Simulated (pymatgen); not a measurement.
# What a change of the lattice constants does to the lines of TiPO₄

TiPO₄, orthorhombic, space group Pnma (No. 62); a = 10.005 Å, b = 6.027 Å and c = 4.970 Å (computed by DFT). Kinematic patterns for Cu Kα radiation (1.5418 Å), computed for this cell and for copies with all axes scaled by −1.0 % and +2.0 %.

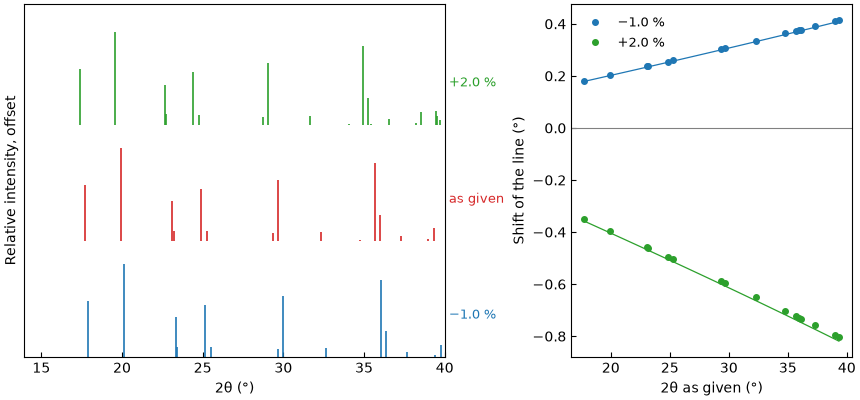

When every axis grows by 2.0 %, (200) at 17.73° moves by −0.35° and (221) at 39.33° by −0.80°. Differentiating Bragg's law gives Δ(2θ) = −2 tan θ · Δd/d (the curves on the right), so the same strain shifts lines at high angles most. That's why lattice constants are best taken from them. Whether TiPO₄ takes this structure at room conditions isn't tested here.

Measured cost of the runs behind these results (pymatgen, X-ray powder pattern, TiPO4): 3 runs, 1.2 s each, on 1 thread of Arm Neoverse V2, shared host.
